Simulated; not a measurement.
# Charge state −1 of Li_Na in Na2WO4 (Fd-3m)

One charge state (−1) of a substitutional impurity in Na2WO4 (Fd-3m), run in a cell of 56 host atoms with 1 Na taken out and 1 Li put in.

Main program and level: unnamed code; plane-wave PAW DFT, PBEsol; relaxation and single points of a defect supercell at fixed charge in a uniform background.

**1. Set-up**

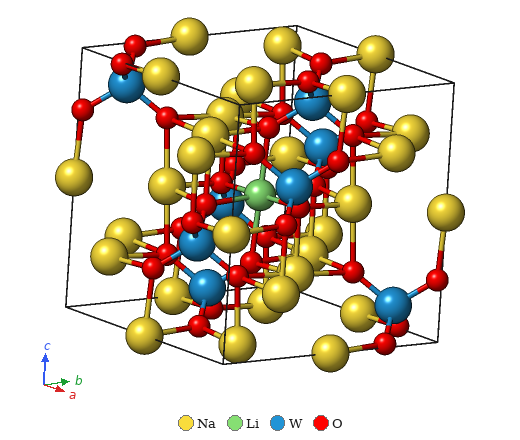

The starting structure, seen slightly off an axis (sodium yellow, lithium green, tungsten blue, oxygen red). Some periodic images of atoms are drawn too.

The cell holds 56 atoms: 15 Na, 1 Li, 8 W and 32 O. Cell: a = 9.109 Å, b = 9.109 Å, c = 9.109 Å, α = 90.0°, β = 90.0°, γ = 90.0°. It derives from Na2WO4 (space group Fd-3m). Nearest the centre at fractional (0.875, 0.375, 0.625): Li11 at 0.00 Å, O47 at 2.39 Å, O39 at 2.39 Å, O28 at 2.39 Å, O43 at 2.39 Å, O55 at 2.39 Å, O29 at 2.39 Å, Na3 at 3.22 Å. The cell carries charge −1.

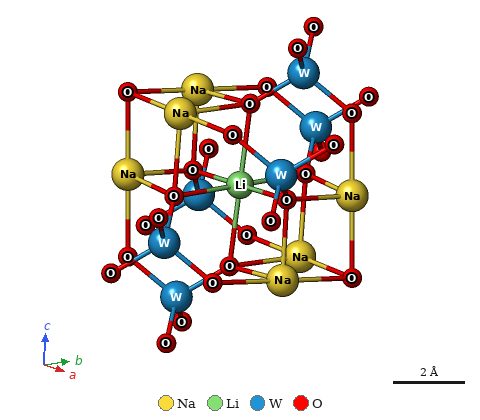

The atoms within 5 Å of the centre.

Known beforehand: the electronic dielectric constant, 2.87, and the static one, 6.09, from a response run on this crystal (DFPT, PBEsol) at that run's own cell.

The cell's shortest repeat is 9.1 Å.

Spin is on, and the cell's moment is fixed at 1 μB.

**2. Relaxation, PBEsol**

Each atom starts 0.05 Å or so off its site in a random direction: a symmetric start keeps its symmetry, and would miss off-centre moves and Jahn–Teller distortions. Forces are taken at one point at (¼, ¼, ¼). The cell holds 1 electron more than the neutral one, with a uniform background that keeps it neutral on the whole. The electron count is odd, so at least one spin is unpaired; this run locks the moment at 1 μB.

qm1_M1.relax/input.yaml reads:

```yaml
crystal:
  lattice:
    - [9.1091061, 0.0, 0.0]
    - [0.0, 9.1091061, 0.0]
    - [0.0, 0.0, 9.1091061]
  atoms:
    - { symbol: Na, position: [0.125, 0.375, 0.375] }
    - { symbol: Na, position: [0.125, 0.875, 0.875] }
    - { symbol: Na, position: [0.625, 0.375, 0.875] }
    - { symbol: Na, position: [0.625, 0.875, 0.375] }
    - { symbol: Na, position: [0.375, 0.125, 0.375] }
    - { symbol: Na, position: [0.375, 0.625, 0.875] }
    - { symbol: Na, position: [0.875, 0.125, 0.875] }
    - { symbol: Na, position: [0.875, 0.625, 0.375] }
    - { symbol: Na, position: [0.375, 0.375, 0.125] }
    - { symbol: Na, position: [0.375, 0.875, 0.625] }
    - { symbol: Na, position: [0.875, 0.375, 0.625] }
    - { symbol: Na, position: [0.875, 0.875, 0.125] }
    - { symbol: Na, position: [0.125, 0.125, 0.125] }
    - { symbol: Na, position: [0.125, 0.625, 0.625] }
    - { symbol: Na, position: [0.625, 0.125, 0.625] }
    - { symbol: Na, position: [0.625, 0.625, 0.125] }
    - { symbol: W, position: [0.25, 0.25, 0.75] }
    - { symbol: W, position: [0.25, 0.75, 0.25] }
    - { symbol: W, position: [0.75, 0.25, 0.25] }
    - { symbol: W, position: [0.75, 0.75, 0.75] }
    - { symbol: W, position: [0.0, 0.0, 0.5] }
    - { symbol: W, position: [0.0, 0.5, 0.0] }
    - { symbol: W, position: [0.5, 0.0, 0.0] }
    - { symbol: W, position: [0.5, 0.5, 0.5] }
    - { symbol: O, position: [0.36328797, 0.13671203, 0.63671203] }
    - { symbol: O, position: [0.36328797, 0.63671203, 0.13671203] }
    - { symbol: O, position: [0.86328797, 0.13671203, 0.13671203] }
    - { symbol: O, position: [0.86328797, 0.63671203, 0.63671203] }
    - { symbol: O, position: [0.13671203, 0.36328797, 0.63671203] }
    - { symbol: O, position: [0.13671203, 0.86328797, 0.13671203] }
    - { symbol: O, position: [0.63671203, 0.36328797, 0.13671203] }
    - { symbol: O, position: [0.63671203, 0.86328797, 0.63671203] }
    - { symbol: O, position: [0.13671203, 0.13671203, 0.86328797] }
    - { symbol: O, position: [0.13671203, 0.63671203, 0.36328797] }
    - { symbol: O, position: [0.63671203, 0.13671203, 0.36328797] }
    - { symbol: O, position: [0.63671203, 0.63671203, 0.86328797] }
    - { symbol: O, position: [0.36328797, 0.36328797, 0.86328797] }
    - { symbol: O, position: [0.36328797, 0.86328797, 0.36328797] }
    - { symbol: O, position: [0.86328797, 0.36328797, 0.36328797] }
    - { symbol: O, position: [0.86328797, 0.86328797, 0.86328797] }
    - { symbol: O, position: [0.38671203, 0.11328797, 0.11328797] }
    - { symbol: O, position: [0.38671203, 0.61328797, 0.61328797] }
    - { symbol: O, position: [0.88671203, 0.11328797, 0.61328797] }
    - { symbol: O, position: [0.88671203, 0.61328797, 0.11328797] }
    - { symbol: O, position: [0.11328797, 0.38671203, 0.11328797] }
    - { symbol: O, position: [0.11328797, 0.88671203, 0.61328797] }
    - { symbol: O, position: [0.61328797, 0.38671203, 0.61328797] }
    - { symbol: O, position: [0.61328797, 0.88671203, 0.11328797] }
    - { symbol: O, position: [0.11328797, 0.11328797, 0.38671203] }
    - { symbol: O, position: [0.11328797, 0.61328797, 0.88671203] }
    - { symbol: O, position: [0.61328797, 0.11328797, 0.88671203] }
    - { symbol: O, position: [0.61328797, 0.61328797, 0.38671203] }
    - { symbol: O, position: [0.38671203, 0.38671203, 0.38671203] }
    - { symbol: O, position: [0.38671203, 0.88671203, 0.88671203] }
    - { symbol: O, position: [0.88671203, 0.38671203, 0.88671203] }
    - { symbol: O, position: [0.88671203, 0.88671203, 0.38671203] }
  supercell: [1, 1, 1]
  defects: [{ substitution: { at: 10, symbol: Li } }]
total_charge: -1
basis:
  ecutwfc: 420
  xc_grid: 2
hamiltonian:
  xc: pbesol
kpoints:
  mp_grid: { grid: [1, 1, 1], shift: [0.25, 0.25, 0.25] }
magnetization:
  spin_polarized: true
  initial_magnetization: 1
  spin_locking: { lock_magnetization: hard }
scf:
  occupations: { method: fixed }
  max_iter: 100
output:
  forces: true
  charged_corrections: { epsilon: 2.87, static_epsilon: 6.09 }
relax:
  f_tol: 0.02
  max_steps: 80
  random_displacement: { amplitude: 0.05, seed: 4223 }
checkpoint:
  write: "../qm1_M1.relax.run"
  compress: false
  write_wavefunctions: true
  write_every: 100000
```

Command:

```console
> dft run input.yaml --threads 4 --pin off --max-ram 7536MiB --backend cpu --events-out ev --progress --plain --runs-dir out
```

Numbers of over 12 decimals in the logs are rounded to 6 here.

What it wrote:

```text
[... repeated set-up lines and file paths are left out, and long positions are rounded to six places ...]
Engine: dft, aarch64-unknown-linux-gnu
Pseudopotentials: kind: paw
Pseudopotential: Na, paw, valence charge 9, recommended cutoff 420 eV (normal), Na.paw
Pseudopotential: Li, paw, valence charge 3, recommended cutoff 420 eV (normal), Li.paw
Pseudopotential: W, paw, valence charge 14, recommended cutoff 420 eV (normal), W.paw
Pseudopotential: O, paw, valence charge 6, recommended cutoff 420 eV (normal), O.paw
Functional definition: PBEsol
  exchange = pbesol_x
  correlation = pbesol_c
Crystal: 56 atoms, lattice volume = 755.835 Å³
Basis set: ecut = 420 eV, 14771 PW (Γ), exchange–correlation on 128×128×128 points (8 copies of the dense FFT grid, shifted against one another)
Bands: 278, of which v1, the nominal top of the filled ones, is band 222 counted from 1 (221 counted from 0)
Symmetry: 1 space group operations
k-points: 1
Non-local potential: Na, projectors of the file, l = 0: 3, l = 1: 2, l = 2: 1
Non-local potential: Li, projectors of the file, l = 0: 3, l = 1: 2, l = 2: 1
Non-local potential: W, projectors of the file, l = 0: 3, l = 1: 2, l = 2: 2, l = 3: 1
Non-local potential: O, projectors of the file, l = 0: 2, l = 1: 2, l = 2: 1
PAW form: soft (Blöchl's): semilocal exchange-correlation on the pseudo side does not see the compensation charge
PAW frozen core: Na, regenerated for the run's functional, and the local potential with it (the file was generated under x = pbe(κ = 0.804, μ = 0.219515), c = pbe(β = 0.066725))
PAW frozen core: W, regenerated for the run's functional, and the local potential with it (the file was generated under x = pbe(κ = 0.804, μ = 0.219515), c = pbe(β = 0.066725))
PAW frozen core: O, regenerated for the run's functional, and the local potential with it (the file was generated under x = pbe(κ = 0.804, μ = 0.219515), c = pbe(β = 0.066725))
PAW one-centre angular grid: Na, 110 points (default); XC on 64 Gauss nodes
PAW one-centre angular grid: Li, 110 points (default); XC on 64 Gauss nodes
PAW one-centre angular grid: W, 590 points (default); XC on 64 Gauss nodes
PAW one-centre angular grid: O, 110 points (default); XC on 64 Gauss nodes
Initial density: superposition of atomic densities (chi_scale 0.1, normalization cell, long waves kept (reshape's long-wave potential 0.30 eV rms))
Starting moments: Σ|m| = 1 μB on 56 of 56 sites
Initial wavefunctions: pseudopotential atomic-orbital guess
Functional: x = pbesol(κ = 0.804, μ = 0.123457), c = pbesol(β = 0.046)
SCF iter   1: F=—  HF=-122420.407044 eV  |F-HF|=—  |Δ(HF+E_count)|=         —  Δρ=5.53e-2 (↑5.39e-2 ↓5.53e-2)  dr2=1.73e2  dr2_m=1.54e-2  M=1.000 μB ∫|m|=1.002 μB  β_m=0.30  ethr=3.10e-3  ⟨swp⟩=5.0  Hψ=1526  notcnv=0  defer=105
preconditioner: auto → Resta (q_TF=auto, 2.496 Å⁻¹)  ε∞=3.7  [insulator: Δε(μ)=0.527 eV  Ē_g=13.157 eV  n_scr=202 (ndim 8)  ℏωp=21.7 eV  f_vac=0.000  ε∞_Penn≈3.7]
spin=Collinear: Resta preconditioning applied to the charge; magnetization (m = ρ↑ − ρ↓) channel mixes plain (no charge-response kernel on spin).
SCF iter   2: F=—  HF=-122385.481800 eV  |F-HF|=—  |Δ(HF+E_count)|=    3.49e1  Δρ=3.06e-2 (↑2.94e-2 ↓3.06e-2)  dr2=4.85e1  dr2_m=7.18e-3  M=1.000 μB ∫|m|=1.003 μB  β_m=0.43  ethr=3.10e-3  ⟨swp⟩=3.0  Hψ=969  notcnv=0  defer=98
SCF iter   3: F=—  HF=-122371.815492 eV  |F-HF|=—  |Δ(HF+E_count)|=    1.37e1  Δρ=1.39e-2 (↑1.39e-2 ↓1.15e-2)  dr2=6.29e0  dr2_m=1.11e-1  M=1.000 μB ∫|m|=1.021 μB  β_m=0.56  ethr=3.10e-3  ⟨swp⟩=3.0  Hψ=1511  notcnv=0  defer=106
SCF iter   4: F=—  HF=-122370.411159 eV  |F-HF|=—  |Δ(HF+E_count)|=    1.40e0  Δρ=1.26e-2 (↑1.26e-2 ↓4.95e-3)  dr2=4.00e0  dr2_m=2.15e-1  M=1.000 μB ∫|m|=1.084 μB  β_m=0.56  ethr=1.42e-3  ⟨swp⟩=3.0  Hψ=1517  notcnv=0  defer=108
SCF iter   5: F=—  HF=-122369.930207 eV  |F-HF|=—  |Δ(HF+E_count)|=   4.81e-1  Δρ=8.35e-3 (↑8.35e-3 ↓2.89e-3)  dr2=1.54e0  dr2_m=9.71e-2  M=1.000 μB ∫|m|=1.091 μB  β_m=0.56  ethr=9.04e-4  ⟨swp⟩=3.5  Hψ=1461  notcnv=0  defer=104
SCF iter   6: F=—  HF=-122369.744623 eV  |F-HF|=—  |Δ(HF+E_count)|=   1.86e-1  Δρ=7.62e-3 (↑7.62e-3 ↓1.77e-3)  dr2=1.25e0  dr2_m=8.77e-2  M=1.000 μB ∫|m|=1.084 μB  β_m=0.48  ethr=3.48e-4  ⟨swp⟩=3.5  Hψ=1292  notcnv=0  defer=109
SCF iter   7: F=—  HF=-122369.768402 eV  |F-HF|=—  |Δ(HF+E_count)|=   2.38e-2  Δρ=8.89e-3 (↑8.89e-3 ↓1.15e-3)  dr2=1.52e0  dr2_m=1.32e-1  M=1.000 μB ∫|m|=1.109 μB  β_m=0.37  ethr=2.83e-4  ⟨swp⟩=2.5  Hψ=919  notcnv=0  defer=101
SCF iter   8: F=—  HF=-122369.732627 eV  |F-HF|=—  |Δ(HF+E_count)|=   3.58e-2  Δρ=5.72e-3 (↑5.72e-3 ↓1.04e-3)  dr2=6.96e-1  dr2_m=5.52e-2  M=1.000 μB ∫|m|=1.081 μB  β_m=0.38  ethr=2.83e-4  ⟨swp⟩=1.0  Hψ=476  notcnv=0  defer=95
SCF iter   9: F=—  HF=-122369.722232 eV  |F-HF|=—  |Δ(HF+E_count)|=   1.04e-2  Δρ=6.00e-3 (↑6.00e-3 ↓8.23e-4)  dr2=6.11e-1  dr2_m=6.01e-2  M=1.000 μB ∫|m|=1.076 μB  β_m=0.33  ethr=1.57e-4  ⟨swp⟩=2.0  Hψ=478  notcnv=0  defer=100
SCF iter  10: F=—  HF=-122369.700854 eV  |F-HF|=—  |Δ(HF+E_count)|=   2.14e-2  Δρ=3.05e-3 (↑3.05e-3 ↓5.65e-4)  dr2=1.73e-1  dr2_m=1.47e-2  M=1.000 μB ∫|m|=1.058 μB  β_m=0.38  ethr=1.38e-4  ⟨swp⟩=2.5  Hψ=540  notcnv=0  defer=107
SCF iter  11: F=—  HF=-122369.699845 eV  |F-HF|=—  |Δ(HF+E_count)|=   1.01e-3  Δρ=2.33e-3 (↑2.33e-3 ↓3.04e-4)  dr2=7.75e-2  dr2_m=9.35e-3  M=1.000 μB ∫|m|=1.053 μB  β_m=0.43  ethr=3.90e-5  ⟨swp⟩=2.0  Hψ=480  notcnv=0  defer=106
SCF iter  12: F=—  HF=-122369.699667 eV  |F-HF|=—  |Δ(HF+E_count)|=   1.79e-4  Δρ=1.19e-3 (↑1.19e-3 ↓1.90e-4)  dr2=2.41e-2  dr2_m=2.43e-3  M=1.000 μB ∫|m|=1.051 μB  β_m=0.43  ethr=1.75e-5  ⟨swp⟩=1.5  Hψ=478  notcnv=0  defer=102
SCF iter  13: F=—  HF=-122369.700313 eV  |F-HF|=—  |Δ(HF+E_count)|=   6.46e-4  Δρ=1.44e-3 (↑1.44e-3 ↓1.20e-4)  dr2=3.75e-2  dr2_m=3.49e-3  M=1.000 μB ∫|m|=1.053 μB  β_m=0.36  ethr=5.44e-6  ⟨swp⟩=2.5  Hψ=571  notcnv=0  defer=108
SCF iter  14: F=—  HF=-122369.699111 eV  |F-HF|=—  |Δ(HF+E_count)|=   1.20e-3  Δρ=4.47e-4 (↑4.47e-4 ↓6.45e-5)  dr2=2.92e-3  dr2_m=3.53e-4  M=1.000 μB ∫|m|=1.051 μB  β_m=0.47  ethr=5.44e-6  ⟨swp⟩=1.0  Hψ=534  notcnv=0  defer=95
SCF iter  15: F=—  HF=-122369.700822 eV  |F-HF|=—  |Δ(HF+E_count)|=   1.71e-3  Δρ=2.76e-4 (↑2.76e-4 ↓3.90e-5)  dr2=1.13e-3  dr2_m=1.35e-4  M=1.000 μB ∫|m|=1.051 μB  β_m=0.55  ethr=6.60e-7  ⟨swp⟩=1.0  Hψ=516  notcnv=0  defer=82
SCF iter  16: F=—  HF=-122369.700788 eV  |F-HF|=—  |Δ(HF+E_count)|=   3.37e-5  Δρ=1.34e-4 (↑1.34e-4 ↓2.42e-5)  dr2=3.59e-4  dr2_m=3.03e-5  M=1.000 μB ∫|m|=1.052 μB  β_m=0.47  ethr=2.56e-7  ⟨swp⟩=2.0  Hψ=478  notcnv=0  defer=84
[...]
[... the SCF cycles and remarks between the steps are left out from here to the last step ...]
relax step   2: F+E_penalty+E_count = -122370.81759408 eV  Δ(F+E_penalty+E_count) = -1.117e0 eV  max|allowed force component| = 4.591e-1 eV/Å  Δτ_max = 0.1237 Å  (14 SCF iters, dr2 threshold 1.00e-4 eV, accepted)
relax step   3: F+E_penalty+E_count = -122370.88473393 eV  Δ(F+E_penalty+E_count) = -6.714e-2 eV  max|allowed force component| = 2.759e-1 eV/Å  Δτ_max = 0.0634 Å  (15 SCF iters, dr2 threshold 1.32e-5 eV, accepted)
relax step   4: F+E_penalty+E_count = -122370.92329444 eV  Δ(F+E_penalty+E_count) = -3.856e-2 eV  max|allowed force component| = 6.871e-2 eV/Å  Δτ_max = 0.0683 Å  (15 SCF iters, dr2 threshold 4.76e-6 eV, accepted)
relax step   5: F+E_penalty+E_count = -122370.92654782 eV  Δ(F+E_penalty+E_count) = -3.253e-3 eV  max|allowed force component| = 3.778e-2 eV/Å  Δτ_max = 0.0129 Å  (15 SCF iters, accepted)
relax step   6: F+E_penalty+E_count = -122370.92801477 eV  Δ(F+E_penalty+E_count) = -1.467e-3 eV  max|allowed force component| = 2.989e-2 eV/Å  Δτ_max = 0.0257 Å  (15 SCF iters, accepted)
relax step   7: F+E_penalty+E_count = -122370.93124216 eV  Δ(F+E_penalty+E_count) = -3.227e-3 eV  max|allowed force component| = 5.718e-2 eV/Å  Δτ_max = 0.0968 Å  (16 SCF iters, accepted)
relax step   8: F+E_penalty+E_count = -122370.93351048 eV  Δ(F+E_penalty+E_count) = -2.268e-3 eV  max|allowed force component| = 4.459e-2 eV/Å  Δτ_max = 0.0767 Å  (14 SCF iters, dr2 threshold 2.05e-6 eV, accepted)
relax step   9: F+E_penalty+E_count = -122370.93530043 eV  Δ(F+E_penalty+E_count) = -1.790e-3 eV  max|allowed force component| = 1.961e-2 eV/Å  Δτ_max = 0.0449 Å  (14 SCF iters, dr2 threshold 1.21e-6 eV, accepted)
iter 1 solved again at ethr=1.42e-11 eV; its pass at ethr=3.10e-3 eV (dr2=6.27e-8 eV) is discarded
SCF iter   1: F=—  HF=-122370.935300 eV  |F-HF|=—  |Δ(HF+E_count)|=         —  Δρ=1.73e-6 (↑1.73e-6 ↓5.83e-7)  dr2=6.20e-8  dr2_m=4.76e-9  M=1.000 μB ∫|m|=1.055 μB  β_m=0.30  ethr=1.42e-11  ⟨swp⟩=1.0  Hψ=1340  notcnv=0  defer=80
SCF iter   2: F=—  HF=-122370.935300 eV  |F-HF|=—  |Δ(HF+E_count)|=   8.61e-9  Δρ=3.21e-6 (↑3.21e-6 ↓4.74e-7)  dr2=2.12e-7  dr2_m=1.65e-8  M=1.000 μB ∫|m|=1.055 μB  β_m=0.21  ethr=1.40e-11  ⟨swp⟩=3.0  Hψ=1016  notcnv=0  recentre
iter 3 did not close the SCF: its close was put off for a magnetic moment that had not settled (scf_convergence_deferred on its scf_iter line)
SCF iter   3: F=-122370.935300 eV  HF=-122370.935300 eV  |F-HF|=2.62e-10  |Δ(HF+E_count)|=   6.08e-9  Δρ=9.02e-7 (↑9.02e-7 ↓4.40e-7)  dr2=1.59e-8  dr2_m=1.29e-9  M=1.000 μB ∫|m|=1.055 μB  β_m=0.28  ethr=1.40e-11  ⟨swp⟩=2.0  Hψ=1091  notcnv=0
SCF iter   4: F=-122370.935300 eV  HF=-122370.935300 eV  |F-HF|=1.35e-9  |Δ(HF+E_count)|=   3.64e-9  Δρ=3.69e-7 (↑3.69e-7 ↓3.06e-7)  dr2=6.63e-9  dr2_m=6.33e-11  M=1.000 μB ∫|m|=1.055 μB  ethr=3.59e-12  ⟨swp⟩=1.0  Hψ=1040  notcnv=0
SCF 10 converged in 4 iterations: F = -122370.935300 eV  dr2 = 6.63e-9
relax step  10: F+E_penalty+E_count = -122370.93530047 eV  Δ(F+E_penalty+E_count) = -4.072e-8 eV  max|allowed force component| = 1.959e-2 eV/Å  Δτ_max = 0.0000 Å  (4 SCF iters, accepted)
NSCF: frozen V_eff on 1 k-points
the band table was solved once a step of the walk had ended and its energy, with any forces and stress, was formed, with the checks that follow a solve (2139 applications of the Hamiltonian). They found nothing against the state; [...]
SCF converged after 4 iterations
Magnetization: 1.0000 μB (222.0000 up, 221.0000 down)
Absolute magnetization: 1.0610 μB (∫|ρ↑−ρ↓|, with the PAW one-centre terms)
Spin contamination: 0.0009 ħ² per cell (⟨S²⟩ above its minimum at these occupations)
Per-site moments (μB) at R_I (Å): [(0.00129831, 0.975489), (0.000466952, 0.970655), (0.00154512, 0.977183), [... 53 left out ...]
Free energy (F): -122370.935300 eV
Harris-Foulkes:  -122370.935300 eV  (|F-HF|=1.35e-9)
Internal energy: -122370.935300 eV  (E = F + TS)
E sigma→0 (E₀):  -122370.935300 eV
Fermi energy:    9.436021 (↑ 9.436021, ↓ 4.307111) eV
--- Per-component energies (eV) ---
  E_band       = -5719.869266
  E_kinetic    = 11005.199016
  E_local      = -39442.206247  (includes V_loc(G=0)·N_el)
  E_nonlocal   = 3276.002582
  E_hartree    = 13914.246421
  E_xc         = -5029.495692
  E_vxc        = -5643.024837  (∫ρ·V_xc dr)
  E_paw        = -76178.841204  (= ΣΔE_a)
  E_vpaw       = -2744.411037  (= ΣTr[D̂ρ^β])
  E_aug_tail   = 0.079275  (compensation charges beyond the density's cutoff)
  E_ewald      = -29919.643408
  E_core_change = 3.723957  (= ΣΔE_core)
  E_smearing   = -0.000000  (= −TS)
  E_closure    = -0.000000  (closes the sum)
  E_deformation_potential = -14.148288  (in the stress; not in F)
  Σ components = -122370.935300   (vs F -122370.935300, Δ=0.00e0)
--- Forces (eV/Å), atoms counted from 1 ---
  atom   1  Na     0.01114489     0.00344165     0.01047962
  atom   2  Na    -0.00387819     0.00022498    -0.00105153
  atom   3  Na    -0.01058491    -0.00454236    -0.00525162
  [... 3 atoms left out ...]
  atom   7  Na     0.00000084    -0.00065518     0.00453868
  [... 3 atoms left out ...]
  atom  11  Li     0.00249393     0.00604907    -0.01958979
  [... 3 atoms left out ...]
  atom  15  Na    -0.00498178    -0.00436721    -0.00129035
  [... 12 atoms left out ...]
  atom  28  O     -0.00423469     0.00369101     0.00473650
  atom  29  O     -0.00712830     0.00232048     0.00801774
  [... 9 atoms left out ...]
  atom  39  O     -0.00977409    -0.00351067    -0.01628952
  [... 3 atoms left out ...]
  atom  43  O      0.00751536    -0.00935098    -0.00235527
  [... 3 atoms left out ...]
  atom  47  O      0.00930507    -0.00613067     0.00951519
  [... 7 atoms left out ...]
  atom  55  O      0.00054851    -0.00231765    -0.00134906
  [... 1 atom left out ...]
  max |Σ_I F_I| component: 9.50e-5 eV/Å
--- Charged-cell corrections in eV (Makov–Payne, q = -1.000 e, ε = 6.090) ---
  F (periodic)     = -122370.935300  (uncorrected; the corrections below are reported, never added to it)
  E_corr1          = +0.368242  (monopole, q²α_M/2εL)
  F Makov-Payne    = -122370.567058  (F + E_corr1; no measured alignment; for a localised charge, not one spread in a band: unchecked)
  no potential alignment in this run, which stands beside a crystal: run the host's input off dft write-host-input, and read the two finished runs by dft place-levels (neither reads a slab, a wire or a sheet, whose cell leaves a vacuum)
--- Band table (eV) ---
  k-point 0 ↑: bands = ["-68.5779", "-68.5751", "-68.5572", "-68.5264", [... 270 left out ...] "14.3664", "14.4204", "14.5851", "14.6024"]
  k-point 0 ↓: bands = ["-68.5648", "-68.5539", "-68.5449", "-68.4941", [... 270 left out ...] "14.3880", "14.4436", "14.6002", "14.6258"]
--- Relaxed structure (10 steps of the walk, 10 accepted, 0 SCFs on fresh bases) ---
  F+E_penalty+E_count = -122370.93530047 eV   max|allowed force component| = 1.959e-2 eV/Å
  atoms:
    - { symbol: Na, position: [0.120134, 0.373565, 0.378161] }
    - { symbol: Na, position: [0.126059, 0.874132, 0.873797] }
    - { symbol: Na, position: [0.625517, 0.375712, 0.870861] }
    [... 3 atoms left out ...]
    - { symbol: Na, position: [0.874839, 0.124376, 0.870871] }
    [... 3 atoms left out ...]
    - { symbol: Li, position: [0.898350, 0.395305, 0.658028] }
    [... 3 atoms left out ...]
    - { symbol: Na, position: [0.629298, 0.128977, 0.623018] }
    [... 12 atoms left out ...]
    - { symbol: O, position: [0.867197, 0.619723, 0.641594] }
    - { symbol: O, position: [0.123047, 0.366030, 0.640896] }
    [... 9 atoms left out ...]
    - { symbol: O, position: [0.861221, 0.361175, 0.363723] }
    [... 3 atoms left out ...]
    - { symbol: O, position: [0.889253, 0.120584, 0.611187] }
    [... 3 atoms left out ...]
    - { symbol: O, position: [0.616886, 0.388936, 0.611160] }
    [... 7 atoms left out ...]
    - { symbol: O, position: [0.887271, 0.388401, 0.877406] }
    [... 1 atom left out ...]
```

It took 5.1 min on 4 threads of Arm Neoverse V1, shared host; peak memory 2.4 GiB; 20 min of CPU time.

[end of part 1 of 2]

[Logs are printed without paths, hosts, clocks, repeated set-up lines and the standing remarks that a program may print on its own settings, such as how far it seeks lower states.]

[Hosts, paths, dates, database ids (printed as entryN), source tags and the programs' standing remarks are cut or masked in the printed files.]

[A defect's name tells the site on which it was built; relaxed atoms can leave that site.]

[For some hosts the program warned that the k-mesh of the response run may be too coarse for force constants and the static dielectric constant; such warnings are not shown here.]
